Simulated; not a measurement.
**AlH4+ (singlet): the correlation ladder at distance Al1–H5 = 2.478 Å, cc-pVDZ**

How much of the correlation energy of AlH4+ (singlet) does each wave-function method recover here?

Method: cc-pVDZ, core rule «outside noble gas», up to 5 orbitals frozen; program: unnamed code, Gaussian basis.

Plan: UHF; CCSD(T) on RHF; CCSD(T) on UHF; BCCD(T) on RHF; CISD; CCSDT(Q) on RHF; CCSDT(Q) on UHF; CASSCF and MRCISD+Q, 2 electrons in 2 orbitals; CASSCF and NEVPT2, 2 electrons in 2 orbitals; Full CI.

47 further runs of the same task are left out: 33 for a known fault of the program, 9 that didn't finish, 5 set aside as unsound or not needed.

## (1) What is computed

The geometry derives from a PBE0/def2-TZVP stationary point (not a proven minimum). One bond is set to the value named and the two fragments are kept rigid.

5 atoms, charge 1, spin multiplicity 1.

Atoms are counted from 1 here; the program's logs count them from 0.

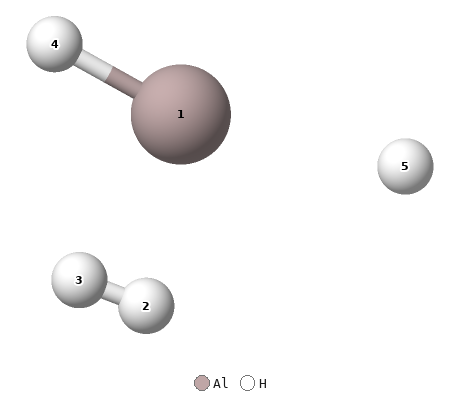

The geometry (aluminium light grey, hydrogen white); atoms are numbered from 1 in the order of the file.

Geometry (Å):

```xyz
5

Al    0.0000    0.0298   -0.1144
H     0.0000   -0.3550    1.9266
H     0.0000    0.4146    1.9266
H     0.0000    1.5667   -0.3306
H     0.0000   -2.4241   -0.4595
```

In the tables R marks a restricted determinant and U an unrestricted one; 'pair' is the active space of 2 electrons in 2 orbitals; energies count from the table's Hartree-Fock row.

## (2) UHF

in.yaml

```yaml
crystal:
  periodic: [false, false, false]
  atoms:
    - {symbol: Al, position_ang: [0.000000, 0.029800, -0.114428]}
    - {symbol: H, position_ang: [0.000000, -0.354993, 1.926622]}
    - {symbol: H, position_ang: [-0.000001, 0.414593, 1.926622]}
    - {symbol: H, position_ang: [-0.000002, 1.566735, -0.330579]}
    - {symbol: H, position_ang: [0.000003, -2.424051, -0.459534]}
basis:
  gaussian: {orbitals: cc-pVDZ}
total_charge: 1
magnetization: {spin_polarized: true, initial_magnetization: 0}
hamiltonian: {xc: hf}
output: {orbitals: {seedname: orbitals}}
```

Launch:

```sh
> dft run in.yaml --threads 1 --pin off --events-out ev --progress --plain --max-ram 2393MiB
```

Log:

```text
Functional definition: HF
  name "HF"
  cite "Fock, Z. Phys. 61, 126 (1930) doi:10.1007/BF01340294"
  parent pbe
  exchange = exact_x
  correlation = 0
350 factors; integrals over basis functions are off by at most 1.6e-3 eV
mean field evaluation 1: about -6634.0707 eV, gradient 5.8e0 eV
mean field evaluation 2: about -6634.0704 eV, gradient 5.8e0 eV
mean field evaluation 4: about -6634.5798 eV, gradient 2.2e-1 eV
mean field evaluation 8: about -6634.5805 eV, gradient 4.8e-4 eV
mean field evaluation 16: about -6635.0946 eV, gradient 1.5e-2 eV
mean field -6635.09464535 eV, -243.8352307880 hartree, gradient 5.9e-5 eV, S^2 0.641326; 2 other end points of the search recorded, 0 dependent functions left out
reference -6635.09464535 eV, -243.8352307880 hartree; 8, 8 occupied and 30, 30 virtual orbitals, 350 factors
Total energy: -6635.09464535 eV, -243.8352307880 hartree
```

Wall time 0.24 s (1 thread of Arm Neoverse V2, shared host).

From the report: ⟨S²⟩ of the determinant 0.641 (pure singlet: 0.00). The determinant is far from a pure spin state, so its energy mixes those of several spin states (harmless only where they are near-degenerate, as at dissociation).

The unrestricted solution breaks the spin symmetry, so the restricted determinant is unstable here.

## (3) CCSD(T) on RHF

in.yaml, as its differences from that of step 2:

```diff
@@ -11,4 +11,3 @@
 total_charge: 1
-magnetization: {spin_polarized: true, initial_magnetization: 0}
-hamiltonian: {xc: hf}
-output: {orbitals: {seedname: orbitals}}
+magnetization: {spin_polarized: false}
+correlation: {method: ccsd_t, electrons: outside_noble_gas}
```

Same command.

Log:

```text
Functional definition: HF
  name "HF"
  cite "Fock, Z. Phys. 61, 126 (1930) doi:10.1007/BF01340294"
  parent pbe
  exchange = exact_x
  correlation = 0
350 factors; integrals over basis functions are off by at most 1.6e-3 eV
mean field evaluation 1: about -6634.0707 eV, gradient 8.2e0 eV
mean field evaluation 2: about -6634.0704 eV, gradient 8.2e0 eV
mean field evaluation 4: about -6634.5798 eV, gradient 3.0e-1 eV
mean field evaluation 8: about -6634.5805 eV, gradient 3.4e-5 eV
mean field evaluation 16: about -6634.5805 eV, gradient 9.7e-7 eV
mean field -6634.58046396 eV, -243.8163349703 hartree, gradient 9.7e-7 eV, S^2 0.000000; 0 other end points of the search recorded, 0 dependent functions left out; unrestricted orbitals would lower it
5 core orbitals not correlated: weight in the atoms' cores, before any rotation towards them, 1.000 or more for the frozen orbitals, at most 0.000 for the correlated occupied ones
reference -6634.58046396 eV, -243.8163349703 hartree; 3, 3 occupied and 30, 30 virtual orbitals, 350 factors
second order -2.39421155 eV of doubles, -0.00000000 eV of singles
cycle   1  -2.97735148 eV  change   -5.8e-1 eV  update   8.5e-2
cycle   2  -3.36960005 eV  change   -3.9e-1 eV  update   4.5e-2
cycle   3  -3.38133908 eV  change   -1.2e-2 eV  update   1.1e-2
cycle   4  -3.38392907 eV  change   -2.6e-3 eV  update   3.9e-3
cycle   5  -3.38553934 eV  change   -1.6e-3 eV  update   1.8e-3
cycle   6  -3.38501394 eV  change    5.3e-4 eV  update   7.6e-4
cycle   7  -3.38542085 eV  change   -4.1e-4 eV  update   2.3e-4
cycle   8  -3.38557142 eV  change   -1.5e-4 eV  update   7.2e-5
cycle   9  -3.38550198 eV  change    6.9e-5 eV  update   2.4e-5
cycle  10  -3.38550550 eV  change   -3.5e-6 eV  update   6.5e-6
perturbative correction -0.05922032 eV, -0.0021763068 hartree
Total energy: -6638.02518979 eV, -243.9429263095 hartree
```

Run time: 0.3 s. Hardware: 1 thread of Arm Neoverse V2, shared host.

From the report: correlation -3.4447 eV; T1 0.021; largest double amplitude 0.27.

## (4) CCSD(T) on UHF

in.yaml, as its differences from that of step 3:

```diff
@@ -11,3 +11,3 @@
 total_charge: 1
-magnetization: {spin_polarized: false}
+magnetization: {spin_polarized: true, initial_magnetization: 0}
 correlation: {method: ccsd_t, electrons: outside_noble_gas}
```

Same command.

Log:

```text
Functional definition: HF
  name "HF"
  cite "Fock, Z. Phys. 61, 126 (1930) doi:10.1007/BF01340294"
  parent pbe
  exchange = exact_x
  correlation = 0
350 factors; integrals over basis functions are off by at most 1.6e-3 eV
mean field evaluation 1: about -6634.0707 eV, gradient 5.8e0 eV
mean field evaluation 2: about -6634.0704 eV, gradient 5.8e0 eV
mean field evaluation 4: about -6634.5798 eV, gradient 2.2e-1 eV
mean field evaluation 8: about -6634.5805 eV, gradient 4.8e-4 eV
mean field evaluation 16: about -6635.0946 eV, gradient 1.5e-2 eV
mean field evaluation 32: about -6634.5807 eV, gradient 2.1e-1 eV
mean field evaluation 64: about -6635.0946 eV, gradient 5.3e-4 eV
mean field -6635.09464535 eV, -243.8352307880 hartree, gradient 2.1e-6 eV, S^2 0.641320; 4 other end points of the search recorded, 0 dependent functions left out
determinant -6635.09464535 eV, -243.8352307880 hartree, with singles and doubles -6637.91477626 eV, -243.9388686874 hartree
determinant -6634.58046396 eV, -243.8163349703 hartree, with singles and doubles -6638.01730306 eV, -243.9426364776 hartree
5 core orbitals not correlated: weight in the atoms' cores, before any rotation towards them, 1.000 or more for the frozen orbitals, at most 0.000 for the correlated occupied ones
reference -6635.09464535 eV, -243.8352307880 hartree; 3, 3 occupied and 30, 30 virtual orbitals, 350 factors
second order -1.75546079 eV of doubles, -0.00000000 eV of singles
cycle   1  -2.79756255 eV  change   -1.4e-1 eV  update   2.8e-2
cycle   2  -2.80539911 eV  change   -7.8e-3 eV  update   1.1e-2
cycle   3  -2.81448439 eV  change   -9.1e-3 eV  update   5.0e-3
cycle   4  -2.82232222 eV  change   -7.8e-3 eV  update   3.1e-3
cycle   5  -2.83013242 eV  change   -7.8e-3 eV  update   2.1e-3
cycle   6  -2.83806476 eV  change   -7.9e-3 eV  update   1.3e-3
cycle   7  -2.84271952 eV  change   -4.7e-3 eV  update   6.8e-4
cycle   8  -2.84422472 eV  change   -1.5e-3 eV  update   2.8e-4
cycle   9  -2.84441263 eV  change   -1.9e-4 eV  update   9.0e-5
cycle  10  -2.84441594 eV  change   -3.3e-6 eV  update   3.4e-5
cycle  11  -2.84440187 eV  change    1.4e-5 eV  update   1.6e-5
cycle  12  -2.84440418 eV  change   -2.3e-6 eV  update   7.7e-6
cycle  13  -2.84440935 eV  change   -5.2e-6 eV  update   3.0e-6
perturbative correction -0.06622326 eV, -0.0024336600 hartree
Total energy: -6638.00527797 eV, -243.9421945637 hartree
```

It took 0.72 s on 1 thread of Arm Neoverse V2, shared host.

From the report: ⟨S²⟩ of the determinant 0.641 (pure singlet: 0.00); correlation -2.9106 eV; T1 0.115; largest double amplitude 0.29. The determinant is far from a pure spin state, so its energy mixes those of several spin states (harmless only where they are near-degenerate, as at dissociation).

## (5) BCCD(T) on RHF

in.yaml, as its differences from that of step 4:

```diff
@@ -11,3 +11,3 @@
 total_charge: 1
-magnetization: {spin_polarized: true, initial_magnetization: 0}
-correlation: {method: ccsd_t, electrons: outside_noble_gas}
+magnetization: {spin_polarized: false}
+correlation: {method: bccd_t, electrons: outside_noble_gas}
```

Same command.

Log:

```text
Functional definition: HF
  name "HF"
  cite "Fock, Z. Phys. 61, 126 (1930) doi:10.1007/BF01340294"
  parent pbe
  exchange = exact_x
  correlation = 0
350 factors; integrals over basis functions are off by at most 1.6e-3 eV
mean field evaluation 1: about -6634.0707 eV, gradient 8.2e0 eV
mean field evaluation 2: about -6634.0704 eV, gradient 8.2e0 eV
mean field evaluation 4: about -6634.5798 eV, gradient 3.0e-1 eV
mean field evaluation 8: about -6634.5805 eV, gradient 3.4e-5 eV
mean field evaluation 16: about -6634.5805 eV, gradient 9.7e-7 eV
mean field -6634.58046396 eV, -243.8163349703 hartree, gradient 9.7e-7 eV, S^2 0.000000; 0 other end points of the search recorded, 0 dependent functions left out; unrestricted orbitals would lower it
5 core orbitals not correlated: weight in the atoms' cores, before any rotation towards them, 1.000 or more for the frozen orbitals, at most 0.000 for the correlated occupied ones
reference -6634.58046396 eV, -243.8163349703 hartree; 3, 3 occupied and 30, 30 virtual orbitals, 350 factors
second order -2.39421155 eV of doubles, -0.00000000 eV of singles
cycle   1  -2.99025718 eV  change   -6.0e-1 eV  update   8.5e-2
cycle   2  -3.37553612 eV  change   -3.9e-1 eV  update   4.5e-2
cycle   3  -3.38061711 eV  change   -5.1e-3 eV  update   1.2e-2
cycle   4  -3.38370103 eV  change   -3.1e-3 eV  update   4.5e-3
cycle   5  -3.38550057 eV  change   -1.8e-3 eV  update   2.0e-3
cycle   6  -3.38479042 eV  change    7.1e-4 eV  update   8.5e-4
cycle   7  -3.38501344 eV  change   -2.2e-4 eV  update   2.7e-4
cycle   8  -3.38522773 eV  change   -2.1e-4 eV  update   8.4e-5
cycle   9  -3.38515318 eV  change    7.5e-5 eV  update   2.7e-5
cycle  10  -3.38515014 eV  change    3.0e-6 eV  update   7.8e-6
cycle  11  -3.38514801 eV  change    2.1e-6 eV  update   2.8e-6
perturbative correction -0.06091420 eV, -0.0022385555 hartree
Total energy: -6638.02652617 eV, -243.9429754206 hartree
```

Wall time 0.33 s (1 thread of Arm Neoverse V2, shared host).

From the report: correlation -3.4461 eV; largest double amplitude 0.27.

## (6) CISD

in.yaml, as its differences from that of step 5:

```diff
@@ -11,3 +11,2 @@
 total_charge: 1
-magnetization: {spin_polarized: false}
-correlation: {method: bccd_t, electrons: outside_noble_gas}
+correlation: {active_space: {ras: {orbitals: [3, 0, 30], electrons: 6, max_holes: 2, max_particles: 2}, fixed_orbitals: true}}
```

The command is unchanged.

Log:

```text
Functional definition: HF
  name "HF"
  cite "Fock, Z. Phys. 61, 126 (1930) doi:10.1007/BF01340294"
  parent pbe
  exchange = exact_x
  correlation = 0
350 factors; integrals over basis functions are off by at most 1.6e-3 eV
mean field evaluation 1: about -6634.0707 eV, gradient 8.2e0 eV
mean field evaluation 2: about -6634.0704 eV, gradient 8.2e0 eV
mean field evaluation 4: about -6634.5798 eV, gradient 3.0e-1 eV
mean field evaluation 8: about -6634.5805 eV, gradient 3.4e-5 eV
mean field -6634.58046396 eV, -243.8163349703 hartree, gradient 9.7e-7 eV, S^2 0.000000; 0 other end points of the search recorded, 0 dependent functions left out
reference -6634.58046396 eV, -243.8163349703 hartree; 8, 8 occupied and 30, 30 virtual orbitals, 350 factors
state -6637.75008827 eV, -243.9328165153 hartree
Total energy: -6637.75008827 eV, -243.9328165153 hartree
```

It took 0.39 s on 1 thread of Arm Neoverse V2, shared host.

From the report: 6,619 determinants.

## (7) CCSDT(Q) on RHF

in.yaml, as its differences from that of step 6:

```diff
@@ -11,2 +11,3 @@
 total_charge: 1
-correlation: {active_space: {ras: {orbitals: [3, 0, 30], electrons: 6, max_holes: 2, max_particles: 2}, fixed_orbitals: true}}
+magnetization: {spin_polarized: false}
+correlation: {method: ccsdt_q, electrons: outside_noble_gas}
```

Same command.

Log:

```text
Functional definition: HF
  name "HF"
  cite "Fock, Z. Phys. 61, 126 (1930) doi:10.1007/BF01340294"
  parent pbe
  exchange = exact_x
  correlation = 0
693 factors; integrals over basis functions are off by at most 2.3e-7 eV
mean field evaluation 1: about -6634.0708 eV, gradient 8.2e0 eV
mean field evaluation 2: about -6634.0703 eV, gradient 8.2e0 eV
mean field evaluation 4: about -6634.5799 eV, gradient 3.0e-1 eV
mean field evaluation 8: about -6634.5805 eV, gradient 3.8e-5 eV
mean field evaluation 16: about -6634.5805 eV, gradient 9.6e-7 eV
mean field -6634.58046805 eV, -243.8163351208 hartree, gradient 9.6e-7 eV, S^2 0.000000; 0 other end points of the search recorded, 0 dependent functions left out; unrestricted orbitals would lower it
5 core orbitals not correlated: weight in the atoms' cores, before any rotation towards them, 1.000 or more for the frozen orbitals, at most 0.000 for the correlated occupied ones
reference -6634.58046805 eV, -243.8163351208 hartree; 3, 3 occupied and 30, 30 virtual orbitals, 693 factors
second order -2.39427849 eV of doubles, -0.00000000 eV of singles
cycle   1  -2.97736201 eV  change   -5.8e-1 eV  update   8.7e-2
cycle   2  -3.43459186 eV  change   -4.6e-1 eV  update   4.9e-2
cycle   3  -3.45352576 eV  change   -1.9e-2 eV  update   1.5e-2
cycle   4  -3.46071456 eV  change   -7.2e-3 eV  update   6.5e-3
cycle   5  -3.46579759 eV  change   -5.1e-3 eV  update   3.0e-3
cycle   6  -3.46502156 eV  change    7.8e-4 eV  update   1.3e-3
cycle   7  -3.46545449 eV  change   -4.3e-4 eV  update   4.9e-4
cycle   8  -3.46595132 eV  change   -5.0e-4 eV  update   1.5e-4
cycle   9  -3.46583295 eV  change    1.2e-4 eV  update   5.2e-5
cycle  10  -3.46580034 eV  change    3.3e-5 eV  update   1.8e-5
cycle  11  -3.46580009 eV  change    2.5e-7 eV  update   6.4e-6
cycle  12  -3.46580462 eV  change   -4.5e-6 eV  update   2.6e-6
cycle  13  -3.46580690 eV  change   -2.3e-6 eV  update   8.8e-7
cycle  14  -3.46580586 eV  change    1.0e-6 eV  update   3.7e-7
cycle  15  -3.46580561 eV  change    2.4e-7 eV  update   1.2e-7
perturbative correction -0.00250550 eV, -0.0000920755 hartree
Total energy: -6638.04877917 eV, -243.9437932034 hartree
```

Run time: 1.3 s. Hardware: 1 thread of Arm Neoverse V2, shared host.

From the report: correlation -3.4683 eV; T1 0.022; largest double amplitude 0.29.

(Continued in part 2 of 2.)
